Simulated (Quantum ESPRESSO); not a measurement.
# Resistivity of Rh from phonon scattering

Rh (space group Fm3̄m, No. 225), with a = 3.780 Å. Computed with PBEsol in Quantum ESPRESSO: phonons by linear response on 4 × 4 × 4 wavevectors and couplings interpolated to a 40 × 40 × 40 mesh.

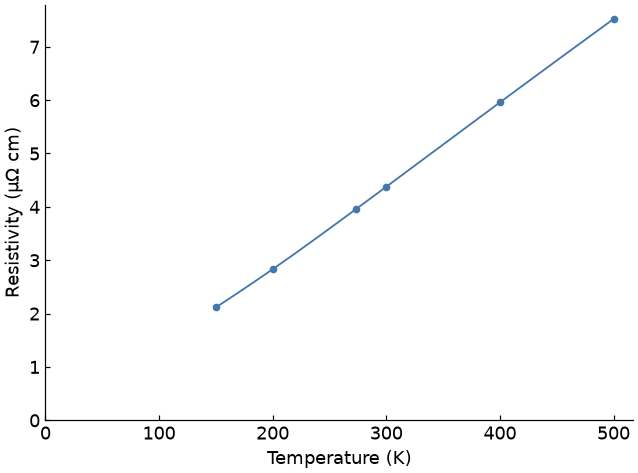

At 300 K scattering by phonons gives 4.38 μΩ cm. Above room temperature the resistivity rises as T to the power 1.06, almost in proportion to T. Impurities, defects and surfaces, which add to the resistivity of a real sample, are left out.

Measured cost of this study's runs, whether or not they are used above (PBEsol, Rh, 1 atom, cutoff 1197.3 eV), all on 8 MPI ranks of Arm Neoverse V2, shared host:

| program | run | k-mesh | q-mesh | fine q-mesh | dense mesh | wall time |
| --- | --- | --- | --- | --- | --- | --- |
| Quantum ESPRESSO's pw.x | SCF | 12×12×12 | – | – | – | 3 s |
| Quantum ESPRESSO's ph.x | phonons by linear response | 12×12×12 | 4×4×4 | – | – | 9.5 min |
| Quantum ESPRESSO's epw.x | resistivity from the Boltzmann equation | 8×8×8 | 4×4×4 | 20×20×20 | 40×40×40 | 21 min |

Each time is that of one step. Some steps read the files of earlier runs, which need not all be listed here.

[This study's Quantum ESPRESSO runs used version 7.5.]
